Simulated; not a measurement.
# C (110): a search for reconstruction, part 3 of 3

This session takes C and sets out to test whether the (110) surface reconstructs in a wider cell.

DFT PBEsol, scalar-relativistic, plane waves, PAW.

## Step 5: Upper atoms moved at random, then relaxed

Random moves of the top atoms let the surface leave its symmetric shape.

input.yaml

```yaml
crystal:
  lattice:
    - [7.7360835978, 0.0, 0.0]
    - [-1.5631267545, 3.9617361875, 0.0]
    - [0.0, 0.0, 22.3767307536]
  atoms:
    - { symbol: C, position: [0.2500405969, 0.333360398, 0.3351696046] }
    - { symbol: C, position: [0.7500405969, 0.333360398, 0.3351696046] }
    - { symbol: C, position: [0.2499594031, 0.666639602, 0.3351696046] }
    - { symbol: C, position: [0.7499594031, 0.666639602, 0.3351696046] }
    - { symbol: C, position: [0.2500405969, 0.833360398, 0.3901130698] }
    - { symbol: C, position: [0.7500405969, 0.833360398, 0.3901130698] }
    - { symbol: C, position: [0.2499594031, 0.166639602, 0.3901130698] }
    - { symbol: C, position: [0.7499594031, 0.166639602, 0.3901130698] }
    - { symbol: C, position: [0.2500405969, 0.333360398, 0.4450565349] }
    - { symbol: C, position: [0.7500405969, 0.333360398, 0.4450565349] }
    - { symbol: C, position: [0.2499594031, 0.666639602, 0.4450565349] }
    - { symbol: C, position: [0.7499594031, 0.666639602, 0.4450565349] }
    - { symbol: C, position: [0.2548505674, 0.8444950121, 0.5003390653] }
    - { symbol: C, position: [0.7440601035, 0.8245825678, 0.4976521898] }
    - { symbol: C, position: [0.2476099864, 0.1491796784, 0.4992095121] }
    - { symbol: C, position: [0.7459276358, 0.1710691571, 0.4993922009] }
    - { symbol: C, position: [0.2501160764, 0.3330561069, 0.5552681429] }
    - { symbol: C, position: [0.7365352651, 0.3313557548, 0.5548207372] }
    - { symbol: C, position: [0.2440269653, 0.6700108278, 0.5534046959] }
    - { symbol: C, position: [0.7506427099, 0.6594150684, 0.5581105586] }
    - { symbol: C, position: [0.2660836924, 0.8697926691, 0.5907547265] }
    - { symbol: C, position: [0.788960703, 0.8824891682, 0.5990561958] }
    - { symbol: C, position: [0.2134545106, 0.2056426522, 0.6259714157] }
    - { symbol: C, position: [0.7208717247, 0.1163543508, 0.5938872776] }
    - { symbol: C, position: [0.2315138983, 0.363527023, 0.6711622055] }
    - { symbol: C, position: [0.69732274, 0.3852854725, 0.6617454439] }
    - { symbol: C, position: [0.2754186267, 0.7297304138, 0.6421377204] }
    - { symbol: C, position: [0.745295479, 0.7714258197, 0.6669759071] }
basis:
  ecutwfc: 420
kpoints:
  mp_grid: { grid: [5, 9, 1] }
hamiltonian:
  xc: pbesol
scf:
  occupations: { method: gaussian, width: 0.05 }
output:
  forces: true
  eigenvalues: true
  write_density: true
  write_potential: true
  elf: true
  volumetric_format: npy
relax:
  adjacent_minimum: "off"
  f_tol: 0.02
  max_steps: 90
  constraints: [{ sites: [0, 1, 2, 3, 4, 5, 6, 7, 8, 9, 10, 11] }]
efield:
  axis: 3
  dipole_correction: true
  ramp_width: 0.04
```

Command:

```bash
$ dft run input.yaml --threads 4 --pin off --max-ram 10240MiB --backend cpu --events-out ev --progress --plain --runs-dir out
```

Log:

```text
Warning: RAYON_NUM_THREADS=4 ignored (pool sized by the plan → 4); use --threads N
Engine: dft, aarch64-unknown-linux-gnu
Pseudopotentials: kind: paw
Pseudopotential: C, paw, valence charge 4, recommended cutoff 420 eV (normal), C.paw
Functional definition: PBEsol
  exchange = pbesol_x
  correlation = pbesol_c
Crystal: 28 atoms, lattice volume = 685.809 Å³
Basis set: ecut = 420 eV, 13363 PW (Γ), exchange–correlation on 108×60×300 points (8 copies of the dense FFT grid, shifted against one another)
Bands: 84, of which v1, the nominal top of the filled ones, is band 56 counted from 1 (55 counted from 0)
Symmetry: 1 space group operations
Space group: P1 (ITA 1), of the structure as read, at distance tolerance 8.8e-5 Å
k-points: 23 of 45 (time reversal used)
Non-local potential: C, projectors of the file, l = 0: 2, l = 1: 2, l = 2: 1
PAW form: soft (Blöchl's): semilocal exchange-correlation on the pseudo side does not see the compensation charge
PAW frozen core: C, regenerated for the run's functional, and the local potential with it (the file was generated under x = pbe(κ = 0.804, μ = 0.2195149727645171), c = pbe(β = 0.06672455060314922))
PAW one-centre angular grid: C, 110 points (default); XC on 64 Gauss nodes
Initial density: superposition of atomic densities (neutral atoms: chi_scale 0, normalization atom), corrected by the library's trained network
Initial wavefunctions: pseudopotential atomic-orbital guess
Functional: x = pbesol(κ = 0.804, μ = 0.12345679012345678), c = pbesol(β = 0.046)
SCF iter   1: F=—  HF=-6868.888671 eV  |F-HF|=—  |Δ(HF+E_count)|=         —  Δρ=1.64e-2  dr2=8.44e0  ethr=1.77e-3  p=-0.149 e·Å  D=-3.93e-2 V/Å  ΔV_dip=0.88 eV  dr2_dipole=3.60e0  V_vac-E_F(+/−)=7.05/6.17 eV  ⟨swp⟩=9.7  Hψ=11430  notcnv=0  defer=313
efield: sawtooth ramp at fractional position 0.9832 (placed from the atoms, in the widest stretch of the axis that holds none; the zero of the levels goes with the place), width 0.0400; the density the first Hamiltonian is built on has a dipole p = -0.149 e·Å; the dipole correction subtracts the counter field D = -3.93e-2 V/Å, which shifts the + side's vacuum level by +0.88 eV against the − side's; the planar-averaged density in the ramp window peaks in size at 1.5e-4 e/Å³
preconditioner: auto → LDOS  [insulator: Δε(μ)=0.079 eV  Ē_g=13.044 eV  σ=0.050 eV  W_gap=0.69  n_scr=100 (ndim 8)  ℏωp=15.0 eV  f_vac=0.537  D(μ)=2.20/eV (n_scr^D=4)  ε∞_Penn≈2.3  β→1.0]
SCF iter   2: F=—  HF=-6872.029292 eV  |F-HF|=—  |Δ(HF+E_count)|=    3.14e0  Δρ=4.61e-2  dr2=8.72e1  ethr=1.77e-3  p=0.251 e·Å  D=6.61e-2 V/Å  ΔV_dip=-1.48 eV  dr2_dipole=3.70e1  V_vac-E_F(+/−)=5.96/7.44 eV  ⟨swp⟩=3.0  Hψ=3603  notcnv=0  defer=503  recentre
SCF iter   3: F=—  HF=-6868.440227 eV  |F-HF|=—  |Δ(HF+E_count)|=    3.59e0  Δρ=8.88e-3  dr2=2.77e0  ethr=1.77e-3  p=-0.076 e·Å  D=-2.00e-2 V/Å  ΔV_dip=0.45 eV  dr2_dipole=1.07e0  V_vac-E_F(+/−)=6.71/6.26 eV  ⟨swp⟩=3.1  Hψ=4262  notcnv=0  defer=416
SCF iter   4: F=—  HF=-6868.349991 eV  |F-HF|=—  |Δ(HF+E_count)|=   9.02e-2  Δρ=6.51e-3  dr2=1.65e0  ethr=1.77e-3  p=0.004 e·Å  D=1.17e-3 V/Å  ΔV_dip=-0.03 eV  dr2_dipole=8.87e-1  V_vac-E_F(+/−)=6.55/6.57 eV  ⟨swp⟩=2.0  Hψ=1900  notcnv=0  defer=418
SCF iter   5: F=—  HF=-6868.293891 eV  |F-HF|=—  |Δ(HF+E_count)|=   5.61e-2  Δρ=3.21e-3  dr2=2.33e-1  ethr=1.48e-3  p=-0.034 e·Å  D=-9.09e-3 V/Å  ΔV_dip=0.20 eV  dr2_dipole=9.64e-2  V_vac-E_F(+/−)=6.57/6.36 eV  ⟨swp⟩=1.3  Hψ=1889  notcnv=0  defer=457
SCF iter   6: F=—  HF=-6868.288856 eV  |F-HF|=—  |Δ(HF+E_count)|=   5.03e-3  Δρ=1.72e-3  dr2=3.73e-2  ethr=2.08e-4  p=-0.042 e·Å  D=-1.10e-2 V/Å  ΔV_dip=0.25 eV  dr2_dipole=2.23e-4  V_vac-E_F(+/−)=6.58/6.33 eV  ⟨swp⟩=1.0  Hψ=1451  notcnv=0  defer=479
SCF iter   7: F=—  HF=-6868.289519 eV  |F-HF|=—  |Δ(HF+E_count)|=   6.62e-4  Δρ=1.82e-3  dr2=1.53e-1  ethr=3.33e-5  p=-0.032 e·Å  D=-8.50e-3 V/Å  ΔV_dip=0.19 eV  dr2_dipole=8.33e-2  V_vac-E_F(+/−)=6.57/6.38 eV  ⟨swp⟩=1.0  Hψ=1451  notcnv=0  defer=479  recentre
SCF iter   8: F=—  HF=-6868.287905 eV  |F-HF|=—  |Δ(HF+E_count)|=   1.61e-3  Δρ=1.12e-3  dr2=1.75e-2  ethr=3.33e-5  p=-0.041 e·Å  D=-1.09e-2 V/Å  ΔV_dip=0.24 eV  dr2_dipole=2.00e-3  V_vac-E_F(+/−)=6.58/6.34 eV  ⟨swp⟩=1.0  Hψ=1617  notcnv=0  defer=477
SCF iter   9: F=—  HF=-6868.287495 eV  |F-HF|=—  |Δ(HF+E_count)|=   4.10e-4  Δρ=6.17e-4  dr2=8.69e-3  ethr=1.57e-5  p=-0.041 e·Å  D=-1.08e-2 V/Å  ΔV_dip=0.24 eV  dr2_dipole=2.17e-3  V_vac-E_F(+/−)=6.59/6.35 eV  ⟨swp⟩=1.0  Hψ=1581  notcnv=0  defer=477
SCF iter  10: F=—  HF=-6868.286935 eV  |F-HF|=—  |Δ(HF+E_count)|=   5.60e-4  Δρ=2.42e-4  dr2=8.69e-4  ethr=7.76e-6  p=-0.040 e·Å  D=-1.05e-2 V/Å  ΔV_dip=0.23 eV  dr2_dipole=2.32e-4  V_vac-E_F(+/−)=6.60/6.36 eV  ⟨swp⟩=1.0  Hψ=1657  notcnv=0  defer=477
SCF iter  11: F=—  HF=-6868.286939 eV  |F-HF|=—  |Δ(HF+E_count)|=   3.47e-6  Δρ=1.69e-4  dr2=1.19e-3  ethr=7.76e-7  p=-0.041 e·Å  D=-1.08e-2 V/Å  ΔV_dip=0.24 eV  dr2_dipole=4.90e-4  V_vac-E_F(+/−)=6.60/6.36 eV  ⟨swp⟩=2.0  Hψ=1961  notcnv=0  defer=477
SCF iter  12: F=—  HF=-6868.286938 eV  |F-HF|=—  |Δ(HF+E_count)|=   4.96e-7  Δρ=1.03e-4  dr2=2.53e-4  ethr=7.76e-7  p=-0.041 e·Å  D=-1.07e-2 V/Å  ΔV_dip=0.24 eV  dr2_dipole=1.05e-4  V_vac-E_F(+/−)=6.60/6.36 eV  ⟨swp⟩=1.0  Hψ=1443  notcnv=0  defer=477
SCF iter  13: F=—  HF=-6868.286938 eV  |F-HF|=—  |Δ(HF+E_count)|=   2.13e-7  Δρ=7.41e-5  dr2=1.22e-4  ethr=2.26e-7  p=-0.041 e·Å  D=-1.08e-2 V/Å  ΔV_dip=0.24 eV  dr2_dipole=4.88e-5  V_vac-E_F(+/−)=6.60/6.36 eV  ⟨swp⟩=1.0  Hψ=1443  notcnv=0  defer=477
SCF iter  14: F=—  HF=-6868.286940 eV  |F-HF|=—  |Δ(HF+E_count)|=   2.22e-6  Δρ=3.98e-5  dr2=2.67e-5  ethr=1.09e-7  p=-0.041 e·Å  D=-1.08e-2 V/Å  ΔV_dip=0.24 eV  dr2_dipole=7.84e-6  V_vac-E_F(+/−)=6.60/6.36 eV  ⟨swp⟩=1.0  Hψ=1443  notcnv=0  defer=477
SCF iter  15: F=-6868.286943 eV  HF=-6868.286942 eV  |F-HF|=5.46e-7  |Δ(HF+E_count)|=   2.23e-6  Δρ=1.46e-5  dr2=1.96e-6  ethr=8.93e-9  p=-0.041 e·Å  D=-1.09e-2 V/Å  ΔV_dip=0.24 eV  dr2_dipole=1.46e-7  V_vac-E_F(+/−)=6.60/6.36 eV  ⟨swp⟩=30.2  Hψ=21477  notcnv=0
SCF 1 converged in 15 iterations: F = -6868.286943 eV  dr2 = 1.96e-6
relax step   1: F+E_penalty+E_count = -6868.28694292 eV  Δ(F+E_penalty+E_count) = +0.000e0 eV  max|allowed force component| = 2.161e1 eV/Å  Δτ_max = 0.0000 Å  (15 SCF iters, dr2 threshold 1.00e-5 eV, accepted)
[... 13 lines left out ...]
relax step   2: F+E_penalty+E_count = -6878.68564872 eV  Δ(F+E_penalty+E_count) = -1.040e1 eV  max|allowed force component| = 9.399e0 eV/Å  Δτ_max = 0.1946 Å  (7 SCF iters, dr2 threshold 1.00e-4 eV, accepted)
[... 23 lines left out ...]
relax step   4: F+E_penalty+E_count = -6886.73419107 eV  Δ(F+E_penalty+E_count) = -1.680e0 eV  max|allowed force component| = 2.246e0 eV/Å  Δτ_max = 0.2000 Å  (7 SCF iters, dr2 threshold 1.00e-4 eV, accepted)
[... 23 lines left out ...]
relax step   6: F+E_penalty+E_count = -6887.18117766 eV  Δ(F+E_penalty+E_count) = -6.294e-2 eV  max|allowed force component| = 6.163e-1 eV/Å  Δτ_max = 0.0871 Å  (6 SCF iters, dr2 threshold 1.00e-4 eV, accepted)
[... 20 lines left out ...]
relax step   8: F+E_penalty+E_count = -6887.20613966 eV  Δ(F+E_penalty+E_count) = -1.204e-2 eV  max|allowed force component| = 4.947e-2 eV/Å  Δτ_max = 0.0521 Å  (6 SCF iters, dr2 threshold 8.70e-5 eV, accepted)
[... 19 lines left out ...]
relax step  10: F+E_penalty+E_count = -6887.20782411 eV  Δ(F+E_penalty+E_count) = -1.683e-3 eV  max|allowed force component| = 9.183e-3 eV/Å  Δτ_max = 0.0279 Å  (7 SCF iters, accepted)
WARN: The output density's exchange-correlation potential varies sharply where the density is thin. Do not read a vacuum level from v_tot or v_xc, or from such a field of the output density. On a cell that repeats whose density bears no net charge and no dipole along the vacuum's axis use v_es (v_loc + v_h of the components); under efield.dipole_correction with no amplitude use v_es + v_field, which holds any external_charges[].barrier, or the levels of the report's work_function block, which leave it out; under a non-zero efield.amplitude the vacuum is tilted and has no level; on a cell that repeats and bears such a dipole with no correction it is tilted too, and efield.dipole_correction with no amplitude gives each side of its ramp a level where efield: is served; in a cell that repeats whose density bears a net charge (total_charge, or a fill off its count) it is curved and has none; of a slab under crystal.periodic whose density bears no net charge use v_es, which has a level on each side, short of where the two are joined; of another it falls or rises all the way out and has none; of a slab beside external_charges read slab_vacuum_level instead, which it has where they leave it neutral. The grid or the basis barely resolves most such structure, and the values can differ between equally converged runs; as a rule a tighter scf.convergence.dr2_threshold does not remove it. Where the density itself ripples (under the LDA too) a higher basis.ecutwfc lessens it. The files hold the spikes' plane waves up to the density's cutoff. Files: v_tot_of_output_density and the like, and their columns of v_z.tsv (output.write_potential); v_xc_of_output_density and the like, and their columns of v_comp_z.tsv (output.write_potential_components). Measured: with its Gaussian average of σ = 0.25 Å subtracted twice, the exchange-correlation potential is over 0.1 eV at 126 of the grid points where the equally averaged density (valence and model cores) is under 1e-3 e/Å³, and 0.192 eV at the most among them, at an averaged density of 1.0e-7 e/Å³. The input density's (outcome.potential() and, of a run that writes arrays, v_tot and v_xc) is over 0.1 eV, so measured, at 85 points of its own thin density, 0.211 eV at the most. See output.write_potential in the manual, Limitations
SCF converged after 7 iterations
Free energy (F): -6887.207824 eV
Harris-Foulkes:  -6887.207824 eV  (|F-HF|=3.95e-8)
Internal energy: -6887.199708 eV  (E = F + TS)
E sigma→0 (E₀):  -6887.203766 eV
Entropy (-TS):   -0.008116 eV (-0.290 meV/atom)
Fermi energy:    -1.565525 eV
Dipole field:    D = 0.033093 V/Å  (p = 0.125424 e·Å, saw-weighted, corrected)
Work function:   Φ+ = 5.6289 eV   Φ− = 6.3694 eV
Levels:          The Fermi level and band energies are counted from a zero that moves with the ramp; work functions are not
--- Per-component energies (eV) ---
  E_band       = -1084.093928
  E_kinetic    = 2507.175280
  E_local      = -57426.209854  (includes V_loc(G=0)·N_el)
  E_nonlocal   = 769.040082
  E_hartree    = 27444.675308
  E_xc         = -1314.595716
  E_vxc        = -1632.145218  (∫ρ·V_xc dr)
  E_paw        = -2671.147060  (= ΣΔE_a)
  E_vpaw       = -191.616763  (= ΣTr[D̂ρ^β])
  E_aug_tail   = 0.000229  (compensation charges beyond the density's cutoff)
  E_efield     = 0.002075  (sawtooth field / dipole correction)
  E_vefield    = 0.319424  (∫n·V_field dr)
  E_ewald      = 23803.269135
  E_core_change = 0.590814  (= ΣΔE_core)
  E_smearing   = -0.008116  (= −TS)
  E_closure    = -0.000000  (closes the sum)
  Σ components = -6887.207824   (vs F -6887.207824, Δ=0.00e0)
--- Forces (eV/Å), atoms counted from 1 ---
  atom   1  C     -2.69991836     6.83361953     1.28649566
  atom   2  C     -2.70011853     6.83415481     1.28551927
  atom   3  C      2.70204164    -6.83365116     1.28548360
  atom   4  C      2.70172344    -6.83277294     1.28654599
  atom   5  C     -0.15373619     0.40417623    -1.15760698
  atom   6  C     -0.15130650     0.40613473    -1.16152277
  atom   7  C      0.16226463    -0.40171229    -1.16152194
  atom   8  C      0.16467077    -0.39970110    -1.15782899
  atom   9  C     -0.23028676     0.55299918    -0.12791908
  atom  10  C     -0.22686970     0.53760628    -0.12565110
  atom  11  C      0.21015483    -0.54786493    -0.12377052
  atom  12  C      0.21362481    -0.56293245    -0.12650519
  atom  13  C      0.00247529    -0.00169497    -0.00027681
  atom  14  C     -0.00124259    -0.00075297     0.00170324
  atom  15  C      0.00125520    -0.00031546     0.00446109
  atom  16  C     -0.00261846     0.00138971     0.00274703
  atom  17  C     -0.00020867    -0.00918251     0.00310987
  atom  18  C     -0.00216172     0.00096293    -0.00306885
  atom  19  C      0.00279455    -0.00395020     0.00107840
  atom  20  C     -0.00050169     0.00845466     0.00080918
  atom  21  C      0.00005510    -0.00131864    -0.00807957
  atom  22  C      0.00388096     0.00104668    -0.00580574
  atom  23  C     -0.00137359     0.00217736    -0.00266913
  atom  24  C      0.00074080     0.00400554    -0.00218006
  atom  25  C     -0.00076446     0.00092250     0.00329520
  atom  26  C      0.00149218     0.00154997     0.00084156
  atom  27  C      0.00064218     0.00404520    -0.00223907
  atom  28  C      0.00338342     0.00264370     0.00463021
  max |Σ_I F_I| component: 9.26e-5 eV/Å
--- Band table (eV; the first three rows and the last of 23) ---
[... 4 lines left out ...]
--- Relaxed structure (10 steps of the walk, 10 accepted, 0 SCFs on fresh bases) ---
  F+E_penalty+E_count = -6887.20782411 eV   max|allowed force component| = 9.183e-3 eV/Å
  atoms:
    - { symbol: C, position: [0.2500405969, 0.33336039799999995, 0.3351696046] }
    - { symbol: C, position: [0.7500405969000001, 0.33336039799999995, 0.3351696046] }
    - { symbol: C, position: [0.2499594031, 0.6666396019999999, 0.3351696046] }
    - { symbol: C, position: [0.7499594031000001, 0.6666396019999999, 0.3351696046] }
    - { symbol: C, position: [0.2500405969, 0.8333603979999998, 0.3901130698] }
    - { symbol: C, position: [0.7500405969, 0.8333603979999998, 0.3901130698] }
    - { symbol: C, position: [0.2499594031, 0.16663960199999997, 0.3901130698] }
    - { symbol: C, position: [0.7499594031, 0.16663960199999997, 0.3901130698] }
    - { symbol: C, position: [0.2500405969, 0.33336039799999995, 0.4450565349] }
    - { symbol: C, position: [0.7500405969000001, 0.33336039799999995, 0.4450565349] }
    - { symbol: C, position: [0.2499594031, 0.6666396019999999, 0.4450565349] }
    - { symbol: C, position: [0.7499594031000001, 0.6666396019999999, 0.4450565349] }
    - { symbol: C, position: [0.24947756885847364, 0.8339499887402161, 0.5000264571806637] }
    - { symbol: C, position: [0.7491504813194794, 0.8335370681890628, 0.5000269044910475] }
    - { symbol: C, position: [0.24929744755621497, 0.16538039696352044, 0.5000232930107846] }
    - { symbol: C, position: [0.748969534976416, 0.16496643884336845, 0.500020764868184] }
    - { symbol: C, position: [0.24849976722232858, 0.33296208045731035, 0.5549468998770608] }
    - { symbol: C, position: [0.7474607769916346, 0.33189592710151467, 0.554951655816808] }
    - { symbol: C, position: [0.24851938718011457, 0.6653252613408137, 0.5549556102119091] }
    - { symbol: C, position: [0.7474784150771432, 0.66424773544525, 0.5549463491116986] }
    - { symbol: C, position: [0.2474322683177262, 0.8351201708428033, 0.6100273114934561] }
    - { symbol: C, position: [0.7454803743547671, 0.8334424971434041, 0.6100066809050246] }
    - { symbol: C, position: [0.24736661871834473, 0.16160607999022314, 0.6100081461638105] }
    - { symbol: C, position: [0.745432690224057, 0.15993591257723414, 0.6100085543449433] }
    - { symbol: C, position: [0.24657463524213796, 0.35265787040711427, 0.6602164445384454] }
    - { symbol: C, position: [0.7437120318420055, 0.3502901045719343, 0.6602315621457954] }
    - { symbol: C, position: [0.24618012435087822, 0.6427433333238498, 0.6602510281539058] }
    - { symbol: C, position: [0.7433132142879991, 0.6403732390899316, 0.6602043050052909] }
```

Wall time 9.9 min (4 threads of Arm Neoverse V1, shared host); peak memory 2 GiB.

The steps of the relaxation:

| step | energy from step 1 (eV/cell) | largest force component (eV/Å) |
| --- | --- | --- |
| 1 | 0.0000 | 21.6061 |
| 2 | -10.3987 | 9.3990 |
| 3 | -16.7669 | 5.0104 |
| 4 | -18.4472 | 2.2463 |
| 5 | -18.8313 | 0.8524 |
| 6 | -18.8942 | 0.6163 |
| 7 | -18.9072 | 0.4264 |
| 8 | -18.9192 | 0.0495 |
| 9 | -18.9192 | 0.0495 |
| 10 | -18.9209 | 0.0092 |

Step 1 is the start.

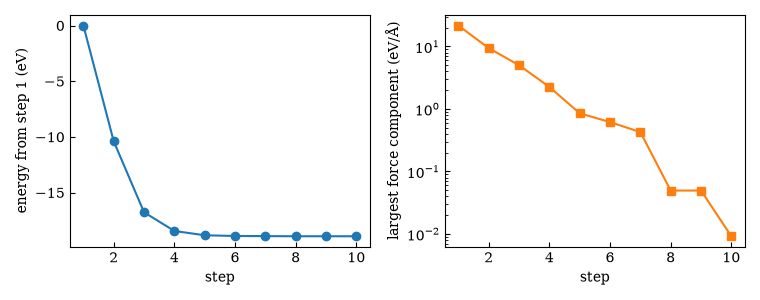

Energy and largest force along the relaxation.

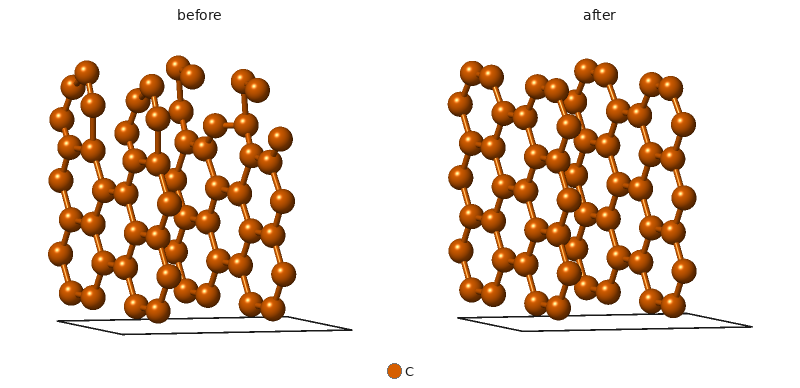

The structure before (left) and after (right) the relaxation, drawn at the same scale.

Read from this run: work function 5.63 eV (top face), 6.37 eV (bottom face); dipole along +c 0.125 e·Å per cell.

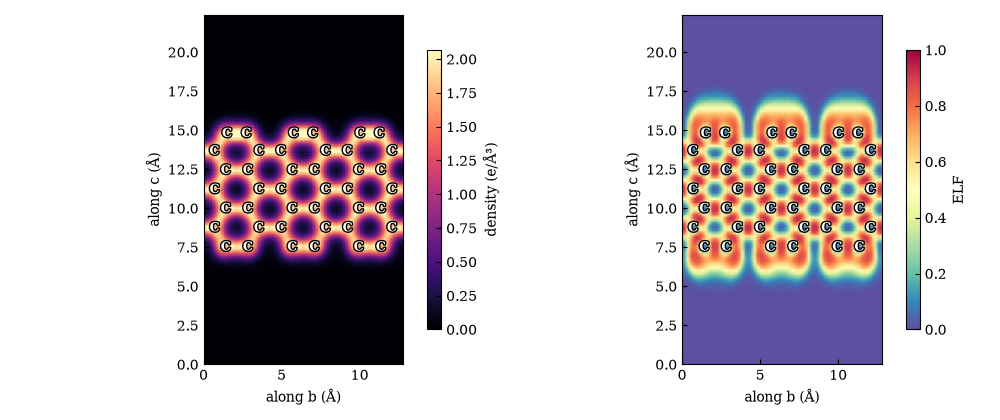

Density (left) and ELF (right) in a lattice plane of the grid's cell (edges 4.26 and 22.38 Å, at 0.246 of the third edge), which holds C. Only atoms in the plane are labelled; the density scale stops at 2.07 e/Å³. Both are smooth fields of the valence electrons: close to the nuclei they are not physical.

The highest ELF values outside the cores: 0.93 on the C–C line, 0.7 Å from C; 0.87 beside C, off the lines to its neighbours, 0.8 Å from C.

## Step 6: The ends compared

```
    start  energy from the symmetric end (eV/cell)  per area of the upper face (J/m²)  work function, top (eV)                        gap
symmetric                                    0.000                              0.000                     5.63  none (metal or semimetal)
 shaken 1                                    0.000                              0.000                     5.63  none (metal or semimetal)
 shaken 2                                    0.000                              0.000                     5.63  none (metal or semimetal)
```

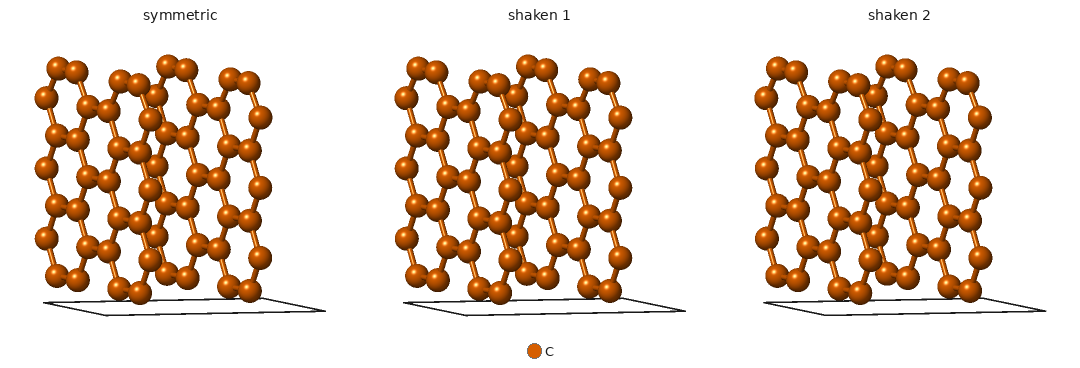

The relaxed ends from the side. 1×2 surface cells are drawn, with atoms on the cell's edges repeated; the outline under the slab is one cell, and the vacuum is left out.

## Step 7: Results

This closing draws on all 3 parts.

```
                            quantity          value
lowest end against the symmetric one  0.000 eV/cell
```

**Reading.** The 2 shaken starts that finished end within 0.000 eV of the symmetric one: no reconstruction was found in this cell. A reconstruction of another period cannot show in this cell.
